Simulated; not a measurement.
**GeH₂O (singlet): one geometry, many settings at a displaced geometry (v1)**

What do other methods and options give for GeH₂O (singlet) at this geometry, and how long do they take?

Method: the settings change from run to run; program: unnamed code, Gaussian basis.

23 further runs of the same task are left out: 9 for a known fault of the program, 6 that didn't finish, 8 set aside as unsound or not needed.

## (1) What is computed

The geometry is a PBE0/def2-TZVP stationary point (not a proven minimum) with its atoms shifted at random (size 0.040 Å). No spin-orbit coupling is included. The filled d shell of Ge may be among the frozen orbitals whatever the setting's name suggests; the logs give the count.

4 atoms, charge 0, spin multiplicity 1.

Atoms are counted from 1 here; the program's logs count them from 0.

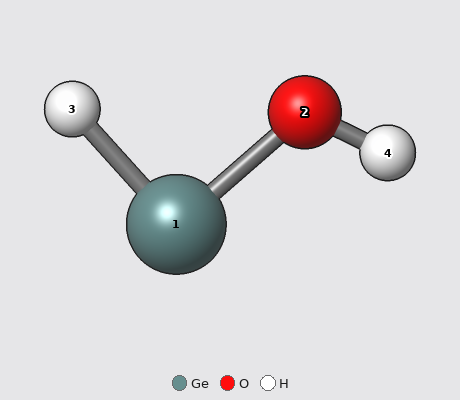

The structure; germanium teal, oxygen red, hydrogen white; atoms are numbered from 1 in the order of the file.

As a file:

```
atom    x (Å)    y (Å)    z (Å)
 Ge1   0.0002  -0.0425   0.3390
  O2  -0.0006   0.1382  -1.4519
  H3   0.0474   1.5816   0.5257
  H4  -0.0554  -0.7156  -1.9131
```

## (2) BCCD(T) on UHF/def2-mTZVP

The input, in.yaml:

```yaml
crystal:
  periodic: [false, false, false]
  atoms:
    - {symbol: Ge, position_ang: [0.000242, -0.042466, 0.339038]}
    - {symbol: O, position_ang: [-0.000591, 0.138243, -1.451883]}
    - {symbol: H, position_ang: [0.047373, 1.581628, 0.525686]}
    - {symbol: H, position_ang: [-0.055404, -0.715561, -1.913126]}
basis:
  gaussian: {orbitals: def2-mTZVP}
magnetization: {spin_polarized: true, initial_magnetization: 0}
correlation: {method: bccd_t, electrons: outside_noble_gas}
output: {forces: true}
```

The run is started by

```bash
$ dft run in.yaml --threads 1 --pin off --events-out ev --progress --plain --max-ram 2393MiB
```

What it wrote (excerpt; [...] marks lines left out):

```text
Functional definition: HF
  name "HF"
  cite "Fock, Z. Phys. 61, 126 (1930) doi:10.1007/BF01340294"
  parent pbe
[...]
622 factors; integrals over basis functions are off by at most 1.1e-3 eV
[...]
mean field -58542.81931767 eV, -2151.4089281761 hartree, gradient 2.9e-6 eV, S^2 0.000000; 3 other end points of the search recorded, 0 dependent functions left out
determinant -58542.81931767 eV, -2151.4089281761 hartree, with singles and doubles -58551.00014847 eV, -2151.7095681629 hartree
determinant -58540.50632546 eV, -2151.3239272805 hartree, with singles and doubles -58548.43566762 eV, -2151.6153252301 hartree
15 core orbitals not correlated: weight in the atoms' cores, before any rotation towards them, 0.995 or more for the frozen orbitals, at most 0.008 for the correlated occupied ones
reference -58542.81931767 eV, -2151.4089281761 hartree; 6, 6 occupied and 45, 45 virtual orbitals, 622 factors
second order -7.71484484 eV of doubles, -0.00000000 eV of singles
cycle   1  -8.12642795 eV  change   -1.0e-1 eV  update   2.0e-2
[...]
cycle  17  -8.13920517 eV  change    2.0e-8 eV  update   1.1e-7
perturbative correction -0.31080169 eV, -0.0114217514 hartree
[...]
Total energy: -58551.26932453 eV, -2151.7194602007 hartree
Atom 0 at     0.000242    -0.042466     0.339038 Å, force    -0.001522     0.328375     0.217687 eV/Å
Atom 1 at    -0.000591     0.138243    -1.451883 Å, force    -0.037203     0.025897    -0.243917 eV/Å
Atom 2 at     0.047373     1.581628     0.525686 Å, force     0.009836    -0.290774     0.045312 eV/Å
Atom 3 at    -0.055404    -0.715561    -1.913126 Å, force     0.028889    -0.063499    -0.019082 eV/Å
Dipole moment:    -0.016195    -0.302550     0.072883 e Å
```

Run time: 14 s. Hardware: 1 thread of Arm Neoverse V2, shared host; peak memory 0.35 GiB.

From the report: ⟨S²⟩ of the determinant 0.000 (pure singlet: 0.00); correlation -8.4500 eV; largest double amplitude 0.07.

## (3) MP2 on UHF/6-31G*

Edit in.yaml of step 2 so:

```diff
@@ -8,5 +8,6 @@
 basis:
-  gaussian: {orbitals: def2-mTZVP}
+  gaussian: {orbitals: "6-31G*"}
 magnetization: {spin_polarized: true, initial_magnetization: 0}
-correlation: {method: bccd_t, electrons: outside_noble_gas}
+hamiltonian: {pseudopotentials: {relativity: none}}
+correlation: {method: mp2, electrons: outside_noble_gas}
 output: {forces: true}
```

The command is unchanged.

What it wrote (excerpt; [...] marks lines left out):

```text
Functional definition: HF
  name "HF"
  cite "Fock, Z. Phys. 61, 126 (1930) doi:10.1007/BF01340294"
  parent pbe
[...]
499 factors; integrals over basis functions are off by at most 5.9e-4 eV
[...]
mean field -58534.02993001 eV, -2151.0859241374 hartree, gradient 2.5e-6 eV, S^2 0.000000; 2 other end points of the search recorded, 0 dependent functions left out
15 core orbitals not correlated: weight in the atoms' cores, before any rotation towards them, 0.995 or more for the frozen orbitals, at most 0.007 for the correlated occupied ones
reference -58534.02993001 eV, -2151.0859241374 hartree; 6, 6 occupied and 33, 33 virtual orbitals, 499 factors
second order -7.03126301 eV of doubles, -0.00000000 eV of singles
[...]
Total energy: -58541.06119302 eV, -2151.3443182871 hartree
Atom 0 at     0.000242    -0.042466     0.339038 Å, force    -0.001022     0.492313     0.026170 eV/Å
Atom 1 at    -0.000591     0.138243    -1.451883 Å, force    -0.033514     0.133781    -0.169729 eV/Å
Atom 2 at     0.047373     1.581628     0.525686 Å, force     0.006966    -0.467307     0.068825 eV/Å
Atom 3 at    -0.055404    -0.715561    -1.913126 Å, force     0.027571    -0.158788     0.074734 eV/Å
Dipole moment:    -0.017282    -0.295137     0.008574 e Å
```

Run time: 1.5 s. Hardware: 1 thread of Arm Neoverse V2, shared host.

From the report: ⟨S²⟩ of the determinant 0.000 (pure singlet: 0.00).

## (4) CISD/cc-pVDZ

The input, in.yaml:

```yaml
crystal:
  periodic: [false, false, false]
  atoms:
    - {symbol: Ge, position_ang: [0.000242, -0.042466, 0.339038]}
    - {symbol: O, position_ang: [-0.000591, 0.138243, -1.451883]}
    - {symbol: H, position_ang: [0.047373, 1.581628, 0.525686]}
    - {symbol: H, position_ang: [-0.055404, -0.715561, -1.913126]}
basis:
  gaussian: {orbitals: cc-pVDZ}
hamiltonian: {pseudopotentials: {relativity: scalar}}
correlation: {active_space: {ras: {orbitals: [11, 0, 30], electrons: 22, max_holes: 2, max_particles: 2}, fixed_orbitals: true}}
accuracy: high
output: {forces: true}
```

Launched as before.

What it wrote (excerpt; [...] marks lines left out):

```text
Functional definition: HF
  name "HF"
  cite "Fock, Z. Phys. 61, 126 (1930) doi:10.1007/BF01340294"
  parent pbe
[...]
1057 factors; integrals over basis functions are off by at most 4.7e-9 eV
[...]
mean field -59008.36906850 eV, -2168.5175659582 hartree, gradient 2.0e-8 eV, S^2 0.000000; 0 other end points of the search recorded, 0 dependent functions left out
reference -59008.36906850 eV, -2168.5175659582 hartree; 21, 21 occupied and 30, 30 virtual orbitals, 1057 factors
state -59016.15942006 eV, -2168.8038560975 hartree
[...]
Total energy: -59016.15942006 eV, -2168.8038560975 hartree
Relativity: scalar
Atom 0 at     0.000242    -0.042466     0.339038 Å, force     0.008478     0.782103    -0.160264 eV/Å
Atom 1 at    -0.000591     0.138243    -1.451883 Å, force    -0.065793    -0.475082    -0.242420 eV/Å
Atom 2 at     0.047373     1.581628     0.525686 Å, force    -0.002017    -0.706213     0.058692 eV/Å
Atom 3 at    -0.055404    -0.715561    -1.913126 Å, force     0.059333     0.399192     0.343991 eV/Å
Dipole moment:    -0.018158    -0.348188     0.054723 e Å
```

Run time: 8.5 s. Hardware: 1 thread of Arm Neoverse V2, shared host.

From the report: 157,411 determinants.

## (5) BCCD on UHF/cc-pVDZ

Edit in.yaml of step 4 so:

```diff
@@ -9,5 +9,4 @@
   gaussian: {orbitals: cc-pVDZ}
-hamiltonian: {pseudopotentials: {relativity: scalar}}
-correlation: {active_space: {ras: {orbitals: [11, 0, 30], electrons: 22, max_holes: 2, max_particles: 2}, fixed_orbitals: true}}
-accuracy: high
+magnetization: {spin_polarized: true, initial_magnetization: 0}
+correlation: {method: bccd, electrons: valence}
 output: {forces: true}
```

The command is unchanged.

What it wrote (excerpt; [...] marks lines left out):

```text
Functional definition: HF
  name "HF"
  cite "Fock, Z. Phys. 61, 126 (1930) doi:10.1007/BF01340294"
  parent pbe
[...]
543 factors; integrals over basis functions are off by at most 1.2e-3 eV
[...]
mean field -58541.29268702 eV, -2151.3528255346 hartree, gradient 1.7e-6 eV, S^2 0.000000; 3 other end points of the search recorded, 0 dependent functions left out
determinant -58541.29268702 eV, -2151.3528255346 hartree, with singles and doubles -58549.80194058 eV, -2151.6655348351 hartree
determinant -58538.97480866 eV, -2151.2676450761 hartree, with singles and doubles -58547.16799412 eV, -2151.5687390880 hartree
10 core orbitals not correlated: weight in the atoms' cores, before any rotation towards them, 1.000 or more for the frozen orbitals, at most 0.000 for the correlated occupied ones
reference -58541.29268702 eV, -2151.3528255346 hartree; 11, 11 occupied and 30, 30 virtual orbitals, 543 factors
second order -7.93591869 eV of doubles, -0.00000000 eV of singles
cycle   1  -8.47561909 eV  change    3.4e-2 eV  update   1.3e-2
[...]
cycle  14  -8.48000625 eV  change   -6.9e-9 eV  update   7.6e-8
[...]
Total energy: -58549.77269327 eV, -2151.6644600163 hartree
Atom 0 at     0.000242    -0.042466     0.339038 Å, force     0.003577     0.590397     0.044999 eV/Å
Atom 1 at    -0.000591     0.138243    -1.451883 Å, force    -0.051280    -0.216845    -0.335556 eV/Å
Atom 2 at     0.047373     1.581628     0.525686 Å, force     0.003021    -0.539050     0.074536 eV/Å
Atom 3 at    -0.055404    -0.715561    -1.913126 Å, force     0.044682     0.165497     0.216021 eV/Å
Dipole moment:    -0.017806    -0.338193     0.037585 e Å
```

Wall time 12 s (1 thread of Arm Neoverse V2, shared host).

From the report: ⟨S²⟩ of the determinant 0.000 (pure singlet: 0.00); correlation -8.4800 eV; largest double amplitude 0.07.

## (6) CCSDT(Q)/B on RHF/6-31G

Edit in.yaml of step 5 so:

```diff
@@ -8,5 +8,8 @@
 basis:
-  gaussian: {orbitals: cc-pVDZ}
-magnetization: {spin_polarized: true, initial_magnetization: 0}
-correlation: {method: bccd, electrons: valence}
+  gaussian: {orbitals: 6-31G}
+magnetization: {spin_polarized: false}
+hamiltonian: {pseudopotentials: {relativity: none}}
+correlation: {method: ccsdt_q_b, electrons: outside_noble_gas}
+accuracy: high
+scf: {lower_state_search: light}
 output: {forces: true}
```

Same command.

What it wrote (excerpt; [...] marks lines left out):

```text
Functional definition: HF
  name "HF"
  cite "Fock, Z. Phys. 61, 126 (1930) doi:10.1007/BF01340294"
  parent pbe
[...]
731 factors; integrals over basis functions are off by at most 3.6e-9 eV
[...]
mean field -58531.98058978 eV, -2151.0106122729 hartree, gradient 1.0e-8 eV, S^2 0.000000; 0 other end points of the search recorded, 0 dependent functions left out
15 core orbitals not correlated: weight in the atoms' cores, before any rotation towards them, 0.991 or more for the frozen orbitals, at most 0.011 for the correlated occupied ones
reference -58531.98058978 eV, -2151.0106122729 hartree; 6, 6 occupied and 21, 21 virtual orbitals, 731 factors
second order -4.81582487 eV of doubles, -0.00000000 eV of singles
cycle   1  -4.87203824 eV  change   -5.6e-2 eV  update   1.0e-1
[...]
cycle  26  -5.32564595 eV  change   7.6e-10 eV  update   1.2e-9
perturbative correction -0.01866993 eV, -0.0006861074 hartree
[...]
Total energy: -58537.32490566 eV, -2151.2070122591 hartree
Atom 0 at     0.000242    -0.042466     0.339038 Å, force     0.009340     0.395599     0.875507 eV/Å
Atom 1 at    -0.000591     0.138243    -1.451883 Å, force    -0.045337    -0.069165    -0.415123 eV/Å
Atom 2 at     0.047373     1.581628     0.525686 Å, force     0.017409    -0.103653     0.161674 eV/Å
Atom 3 at    -0.055404    -0.715561    -1.913126 Å, force     0.018588    -0.222781    -0.622059 eV/Å
Dipole moment:    -0.020453    -0.367715     0.094453 e Å
```

Wall time 36 s (1 thread of Arm Neoverse V2, shared host); peak memory 0.53 GiB.

From the report: correlation -5.3443 eV; T1 0.023; largest double amplitude 0.06.

## (7) All runs side by side

```
                        level         correlated  functions  energy (eV)   time
    BCCD(T) on UHF/def2-mTZVP  outside noble gas         66  -58551.2693   14 s
            MP2 on UHF/6-31G*  outside noble gas         54  -58541.0612  1.5 s
CISD/cc-pVDZ (relativity set)            valence         51  -59016.1594  8.5 s
          BCCD on UHF/cc-pVDZ            valence         51  -58549.7727   12 s
      CCSDT(Q)/B on RHF/6-31G  outside noble gas         42  -58537.3249   36 s
```

## (8) What came out

```
quantity                          value
    runs                              5
quickest       MP2 on UHF/6-31G*, 1.5 s
 slowest  CCSDT(Q)/B on RHF/6-31G, 36 s
```

**Reading.** Total energies in different bases, with other cores or another treatment of relativity can't be set against each other. CCSDT(Q)/B on RHF/6-31G took 25 times as long as MP2 on UHF/6-31G*; the jobs differ in more than the method.
